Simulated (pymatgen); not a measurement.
# Diffraction lines of MoAs₂

MoAs₂ in the monoclinic space group C2/m; a = 9.070 Å, b = 3.325 Å, c = 7.749 Å and β = 119.4° (computed by DFT). The X-ray powder pattern was calculated from the crystal structure from 0° to 55° for Cu Kα radiation (1.5418 Å) (kinematic theory, neutral, spherical atoms, the atoms at rest). Lines under 0.5 % of the strongest are left out.

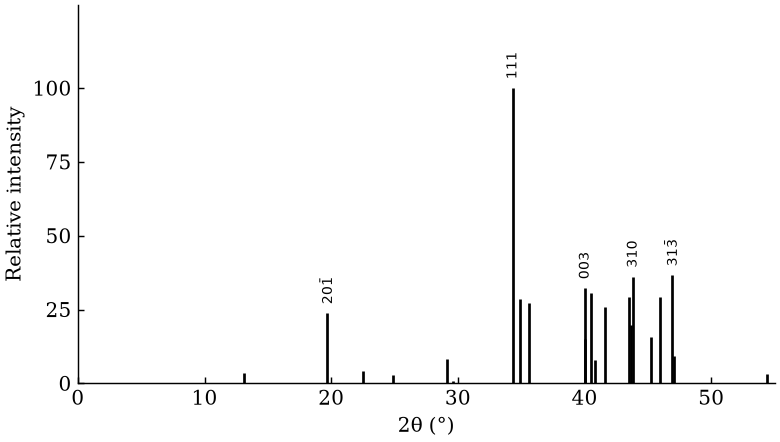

(111) dominates at 2θ = 34.36° (d = 2.610 Å). The next strongest, (313̄) at 46.91°, reaches 37 % of it. The first line, (001) at 13.11°, comes from the widest-spaced planes that reflect noticeably, 6.753 Å apart. (402̄) and (003) lie only 0.06° apart near 40.0°, so a laboratory diffractometer would show them as one peak. h + k is even for every line, because the cell is C-centred.

The run (pymatgen, X-ray powder pattern, MoAs2) took 2.1 s on 1 thread of Intel Xeon Platinum 8488C (Sapphire Rapids), shared host.
